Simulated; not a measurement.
# Capture of a hole: V_F in ScOF

An F vacancy (V_F) in ScOF (P2₁/c), in a supercell of 192 atoms. It takes up a hole and goes from charge 0 to +1, without light: the energy goes into the lattice (PBEsol curves).

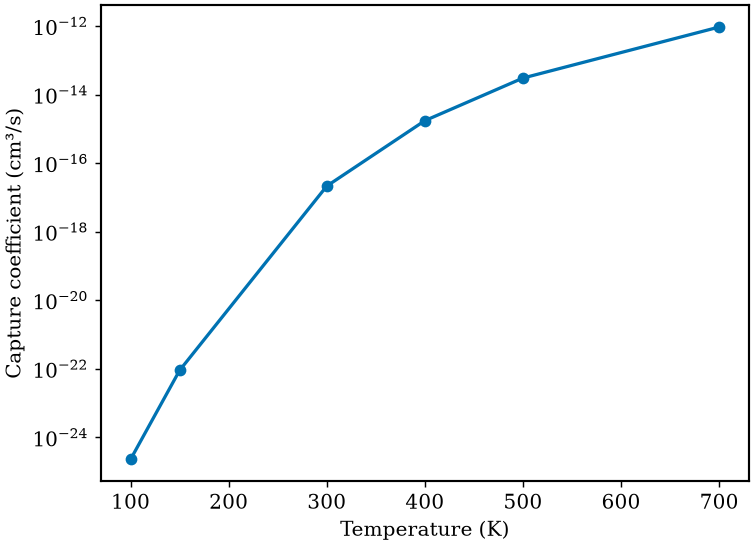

At 300 K the coefficient is 2.1 × 10⁻¹⁷ cm³/s. With 1 × 10¹⁶ such defects per cm³ a free hole would last about 4.7 s if nothing else caught it; capture with light isn't counted. From 100 to 700 K it changes by a factor of 4.1 × 10¹², upwards, as is usual for capture by vibrations. Only one effective coordinate of the defect is counted, no long-range polar vibration of the host. In PBEsol each capture sets 3.75 eV free, which goes into vibrations; as the gap is too small there, the true figure may well be larger. Such rates depend exponentially on the curves, so errors of a power of ten or more are common, and a semilocal functional misplaces the level. The host's structure is taken as given; whether ScOF has it at room conditions isn't tested.

Values given without a source come from calculations.

Wall times in the study that this comes from, which may hold more runs than are used here, on shared hosts:

| run | level | formula | atoms | charge | k-mesh | cutoff | hardware | runs | wall time |
| --- | --- | --- | --- | --- | --- | --- | --- | --- | --- |
| cell relaxation | PBEsol | ScOF | 12 | 0 | 6×6×6 | 420 eV | 1 × NVIDIA GB200 with 12 threads of Arm Neoverse V2 | 1 | 6 s |
| DFPT phonons | PBEsol | ScOF | 12 | 0 | 5×5×5 | 420 eV | 1 × NVIDIA GB200 with 12 threads of Arm Neoverse V2 | 1 | 12 s |
| SCF | PBEsol | ScOF | 12 to 192 | 0 | 1×1×1 to 6×6×6 | 420 eV | 1 × NVIDIA GB200 with 12 threads of Arm Neoverse V2 | 3 | 1.4 to 2 s each |
| relaxation of atoms | PBEsol | ScOF; Sc64O64F63 | 24 to 192 | 0 to +1 | 1×1×1 to 2×2×2 | 420 eV | 1 × NVIDIA GB200 with 12 threads of Arm Neoverse V2 | 4 | 1.7 to 8.5 s each |
| relaxation of atoms | PBEsol, spin-polarised | Sc64O64F63 | 191 | 0 | 1×1×1 | 420 eV | 1 × NVIDIA GB200 with 12 threads of Arm Neoverse V2 | 1 | 12 s |
| SCF, from a saved state | PBEsol | Sc64O64F63 | 191 | +1 | 1×1×1 | 420 eV | 1 × NVIDIA GB200 with 12 threads of Arm Neoverse V2 | 9 | 2.1 to 4.4 s each |
| SCF, from a saved state | PBEsol, spin-polarised | Sc64O64F63 | 191 | 0 | 1×1×1 | 420 eV to 820 eV | 1 × NVIDIA GB200 with 12 threads of Arm Neoverse V2 | 13 | 4.3 to 7 s each |
| SCF and fields at the nuclei, from a saved state | PBEsol, spin-polarised | Sc64O64F63 | 191 | 0 | 1×1×1 | 420 eV | 1 × NVIDIA GB200 with 12 threads of Arm Neoverse V2 | 1 | 16 s |
| SCF and bands | PBEsol | ScOF | 12 | 0 | 6×6×6 | 420 eV | 1 × NVIDIA GB200 with 12 threads of Arm Neoverse V2 | 2 | 3.7 s each |
| SCF | PBEsol, spin-polarised | Sc64O64F63 | 191 | 0 | 1×1×1 | 820 eV | 1 × NVIDIA GB200 with 12 threads of Arm Neoverse V2 | 1 | 12 s |
| SCF and states at listed k-points, from a saved state | PBEsol | ScOF | 12 | 0 | 6×6×6 | 420 eV | 1 × NVIDIA GB200 with 12 threads of Arm Neoverse V2 | 1 | 3.1 s |
| capture-carriers (post-processing) | PBEsol | Sc64O64F63 | 191 | +1 | – | – | 12 threads of Arm Neoverse V2 | 1 | 0.4 s |

Each time is that of one step. Some steps read the files of earlier runs, which need not all be listed here.
